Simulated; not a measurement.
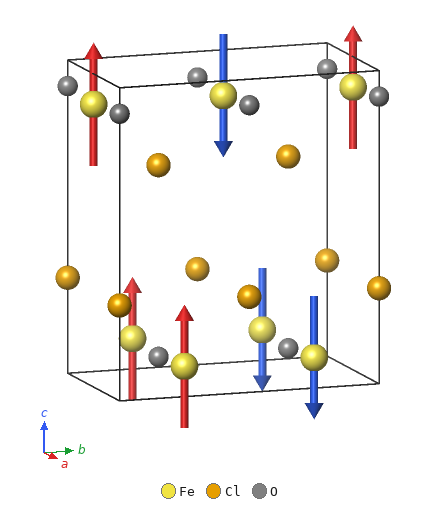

Spheres-only drawing of the structure, looking slightly off an axis. The edges of the simulation cell are marked. Arrows are the site magnetic moments above 0.25 μB (those induced on non-metal atoms are left out); longer means larger, and red and blue are up and down (without spin-orbit coupling the axis itself is arbitrary).

This is the lowest state found for FeClO. Results below were computed with an electronic-structure code, DFT, PAW plane waves, r2SCAN; the settings were 500 eV cutoff, Brillouin-zone sampling on a 6×3×3 mesh, Fermi-Dirac smearing of 0.019 eV, collinear spins.

### What do the arrows say about the order?

Antiferromagnetic (within this cell). Site moments: 2 Fe +3.6 μB and 2 Fe −3.6 μB. The net spin moment of the whole cell is 0.0 μB.

The model is a structure as deposited in the Crystallography Open Database, scaled to 96.6 % of the listed volume; its atoms and cell weren't optimised. It was run through an electronic-structure code as a DFT input.

At this level of theory the cell isn't at rest (compressed, at 15 GPa), so its distances can differ from those at equilibrium, the more so the softer the solid, and its magnetic state may change on relaxation.

The run behind this (12 atoms in its input) took 89 s on 2 threads (processor not recorded). The program was a development build.
